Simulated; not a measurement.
**Run report: Ta₂Si, single-point calculation**

System: Ta₂Si (I4/mcm, 6 atoms in the cell).
Method: DFT, LDA, plane waves, PAW, no spin polarisation.

The structure derives from a Materials Project entry. Figures and captions count atoms from 1; the log counts them from 0 in places.

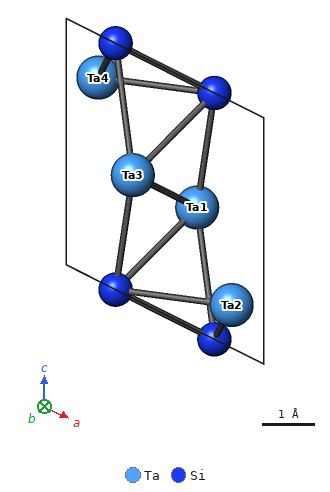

**Figure 1.** The input geometry (ball-and-stick view of the cell of the calculation, along the b axis; atoms are numbered from 1 in the order of the input). An atom can appear more than once, as a periodic image.

## The input
```yaml
crystal:
  lattice:
    - [-3.046356655, 3.046356655, 2.504751896]
    - [3.046356655, -3.046356655, 2.504751896]
    - [3.046356655, 3.046356655, -2.504751896]
  atoms:
    - { symbol: Ta, position: [0.6629488229, 0.8370511771, 0.5] }
    - { symbol: Ta, position: [0.8370511771, 0.3370511771, 0.1741023542] }
    - { symbol: Ta, position: [0.3370511771, 0.1629488229, 0.5] }
    - { symbol: Ta, position: [0.1629488229, 0.6629488229, 0.8258976458] }
    - { symbol: Si, position: [0.25, 0.25, 0.0] }
    - { symbol: Si, position: [0.75, 0.75, 0.0] }
basis:
  ecutwfc: 420
  ecutrho_ratio: 9
kpoints:
  mp_grid: { grid: [10, 10, 10] }
hamiltonian:
  xc: lda
scf:
  occupations: { method: gaussian, width: 0.1 }
output:
  forces: true
  eigenvalues: true
  stress: true
```

Machine: 4 threads of Intel Xeon (Granite Rapids), 32 GiB of memory available, shared host.

Command:
```bash
dft run input.yaml --threads 4 --pin off --max-ram 12288MiB --backend cpu --events-out ev --progress --plain --runs-dir out
```

## Log
```
Engine: dft, x86_64-unknown-linux-gnu
Pseudopotentials: kind: paw
Pseudopotential: Ta, paw, valence charge 13, recommended cutoff 420 eV (normal), Ta.paw
Pseudopotential: Si, paw, valence charge 4, recommended cutoff 420 eV (normal), Si.paw
Functional definition: SPW92
  exchange = slater_x
  correlation = pw_c
Crystal: 6 atoms, lattice volume = 92.979 Å³
Basis set: ecut = 420 eV, 1833 PW (Γ)
Bands: 36, of which v1, the nominal top of the filled ones, is band 30 counted from 1 (29 counted from 0)
Symmetry: 16 space group operations
Space group: I4/mcm (ITA 140), of the structure as read, at distance tolerance 4.5e-5 Å
k-points: 102 of 1000
Non-local potential: Ta, projectors of the file, l = 0: 3, l = 1: 2, l = 2: 2, l = 3: 1
Non-local potential: Si, projectors of the file, l = 0: 2, l = 1: 2, l = 2: 2
PAW form: soft (Blöchl's): semilocal exchange-correlation on the pseudo side does not see the compensation charge
PAW frozen core: Ta, regenerated for the run's functional, and the local potential with it (the file was generated under x = pbe(κ = 0.804, μ = 0.2195149727645171), c = pbe(β = 0.06672455060314922))
PAW frozen core: Si, regenerated for the run's functional, and the local potential with it (the file was generated under x = pbe(κ = 0.804, μ = 0.2195149727645171), c = pbe(β = 0.06672455060314922))
PAW one-centre angular grid: Ta, 590 points (default); XC on 64 Gauss nodes
PAW one-centre angular grid: Si, 110 points (default); XC on 64 Gauss nodes
Initial density: superposition of atomic densities (neutral atoms: chi_scale 0, normalization atom), corrected by the library's trained network
Initial wavefunctions: pseudopotential atomic-orbital guess
Functional: x = slater, c = lda
SCF iter   1: F=—  HF=-39951.265954 eV  |F-HF|=—  |Δ(HF+E_count)|=         —  Δρ=5.14e-3  dr2=1.69e-2  ethr=1.77e-3  ⟨swp⟩=5.5  Hψ=15500  notcnv=0
preconditioner: auto → Kerker (q_TF=auto, 2.536 Å⁻¹)  [metal: Δε(μ)=0.001 eV  Ē_g=5.507 eV  σ=0.100 eV  W_gap=0.01  n_scr=18 (ndim 8)  ℏωp=20.4 eV  f_vac=0.000  D(μ)=3.37/eV (n_scr^D=18)]
SCF iter   2: F=—  HF=-39951.263389 eV  |F-HF|=—  |Δ(HF+E_count)|=   2.57e-3  Δρ=3.04e-3  dr2=5.25e-3  ethr=2.81e-5  ⟨swp⟩=2.0  Hψ=4976  notcnv=0
SCF iter   3: F=—  HF=-39951.262453 eV  |F-HF|=—  |Δ(HF+E_count)|=   9.36e-4  Δρ=4.08e-4  dr2=1.26e-4  ethr=8.75e-6  ⟨swp⟩=2.2  Hψ=4622  notcnv=0
SCF iter   4: F=—  HF=-39951.262418 eV  |F-HF|=—  |Δ(HF+E_count)|=   3.52e-5  Δρ=7.87e-5  dr2=2.47e-6  ethr=2.10e-7  ⟨swp⟩=2.0  Hψ=5021  notcnv=0
SCF iter   5: F=—  HF=-39951.262417 eV  |F-HF|=—  |Δ(HF+E_count)|=   1.20e-6  Δρ=6.24e-6  dr2=4.20e-8  ethr=4.12e-9  ⟨swp⟩=2.0  Hψ=5048  notcnv=0
SCF iter   6: F=-39951.262417 eV  HF=-39951.262417 eV  |F-HF|=2.68e-9  |Δ(HF+E_count)|=   7.63e-9  Δρ=1.49e-6  dr2=3.50e-9  ethr=7.01e-11  ⟨swp⟩=6.3  Hψ=14323  notcnv=0
SCF 1 converged in 6 iterations: F = -39951.262417 eV  dr2 = 3.50e-9
  greatest PAW one-centre occupation: 1.000 electrons in one spin orbital (limit 2), on the Ta atom at site 3 (counted from 0), in its partial waves of l = 0
SCF converged after 6 iterations
Free energy (F): -39951.262417 eV
Harris-Foulkes:  -39951.262417 eV  (|F-HF|=2.68e-9)
Internal energy: -39951.245762 eV  (E = F + TS)
E sigma→0 (E₀):  -39951.254089 eV
Entropy (-TS):   -0.016655 eV (-2.776 meV/atom)
Fermi energy:    17.918487 eV
--- Per-component energies (eV) ---
  E_band       = -394.564183
  E_kinetic    = 1561.512300
  E_local      = -2437.283489  (includes V_loc(G=0)·N_el)
  E_nonlocal   = 135.346768
  E_hartree    = 873.356427
  E_xc         = -984.981423
  E_vxc        = -920.857433  (∫ρ·V_xc dr)
  E_paw        = -33569.247126  (= ΣΔE_a)
  E_vpaw       = -479.996475  (= ΣTr[D̂ρ^β])
  E_aug_tail   = -0.000010  (compensation charges beyond the density's cutoff)
  E_ewald      = -5531.153481
  E_core_change = 1.204273  (= ΣΔE_core)
  E_smearing   = -0.016655  (= −TS)
  E_closure    = -0.000000  (closes the sum)
  Σ components = -39951.262417   (vs F -39951.262417, Δ=0.00e0)
--- Forces (eV/Å), atoms counted from 1 ---
  atom   1  Ta    -0.00003289     0.00003289     0.00000000
  atom   2  Ta    -0.00003289    -0.00003289     0.00000000
  atom   3  Ta     0.00003289    -0.00003289    -0.00000000
  atom   4  Ta     0.00003289     0.00003289     0.00000000
  atom   5  Si     0.00000000     0.00000000     0.00000000
  atom   6  Si    -0.00000000    -0.00000000     0.00000000
  max |Σ_I F_I| component: 8.33e-17 eV/Å
--- Stress (GPa, compression-positive) ---
       -0.014999       0.000000       0.000000
        0.000000      -0.014999       0.000000
        0.000000       0.000000      -0.011903
  P = ⅓ Tr σ = -0.0140 GPa (-0.140 kbar)
--- Band table (eV; the first three rows and the last of 102) ---
  k-point 0: bands = ["-49.7505", "-49.7050", "-49.6567", "-49.6567", "-16.5145", "-16.4950", "-16.4950", "-16.4389", "-16.4389", "-16.4171", "-16.3863", "-16.2590", "-16.1464", "-15.8662", "-15.8370", "-15.8370", "5.7523", "10.3361", "12.9447", "13.0970", "13.6076", "13.6076", "15.3610", "15.3701", "15.3701", "15.3743", "15.3743", "15.9123", "18.0841", "18.1140", "18.8254", "19.2518", "19.2518", "19.5492", "19.5492", "19.6320"]
  k-point 1: bands = ["-49.7488", "-49.7049", "-49.6584", "-49.6567", "-16.5346", "-16.4955", "-16.4818", "-16.4517", "-16.4392", "-16.3960", "-16.3777", "-16.2661", "-16.1299", "-15.8693", "-15.8533", "-15.8377", "5.8405", "10.3951", "12.6492", "12.7079", "13.8600", "14.0229", "15.1255", "15.2744", "15.3220", "15.3600", "15.4837", "15.9332", "17.8915", "18.1293", "18.7327", "18.8807", "19.1047", "19.6533", "20.0142", "20.0158"]
  k-point 2: bands = ["-49.7443", "-49.7046", "-49.6633", "-49.6567", "-16.5482", "-16.4929", "-16.4807", "-16.4733", "-16.4399", "-16.3602", "-16.3539", "-16.2838", "-16.0901", "-15.8958", "-15.8791", "-15.8397", "6.0894", "10.5615", "12.0201", "12.3516", "14.1771", "14.2329", "14.9926", "15.1848", "15.3177", "15.3604", "15.6423", "15.6992", "17.7301", "18.2439", "18.4580", "18.5359", "18.7240", "20.0502", "20.4766", "20.8477"]
  k-point 101: bands = ["-49.6966", "-49.6966", "-49.6891", "-49.6868", "-16.6813", "-16.6200", "-16.5081", "-16.3935", "-16.3935", "-16.2994", "-16.2135", "-16.1732", "-15.9826", "-15.9826", "-15.9527", "-15.9527", "7.9258", "10.6250", "11.5509", "11.5509", "12.1862", "14.1853", "14.1853", "14.6633", "15.5881", "16.4111", "16.8358", "16.8533", "16.8932", "16.8932", "17.6640", "18.1025", "18.6217", "18.6217", "20.6314", "21.4675"]
```

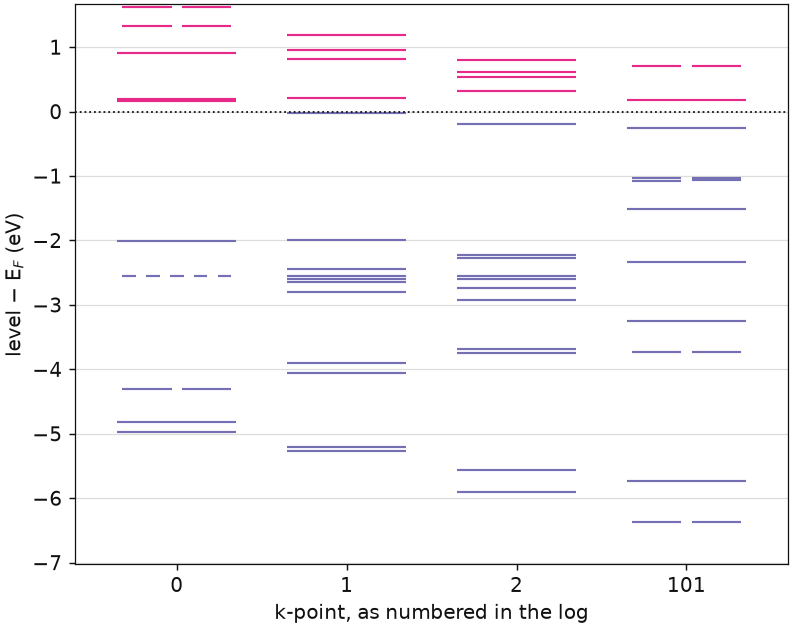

**Figure 2.** Kohn–Sham levels near the Fermi level (dotted) at the few k-points that the log prints; levels within 0.02 eV of each other stand side by side. The system is metallic on the full mesh.

## Results in brief

```tsv
quantity	value
outcome	converged
space group (tolerance 0.01 Å)	I4/mcm (140)
electrons treated	60
free energy	−39951.2624 eV
Fermi energy	17.918 eV
gap on the k-point mesh	none (metallic)
pressure	−0.01 GPa
largest force (length of the vector)	under 0.001 eV/Å
wall time	2.4 s (CPU time 8.6 s)
peak memory	0.65 GiB
```

## Remarks

Settings chosen away from the usual ones: basis.ecutrho_ratio set to 9. Spin–orbit coupling is left out, which matters for Ta.
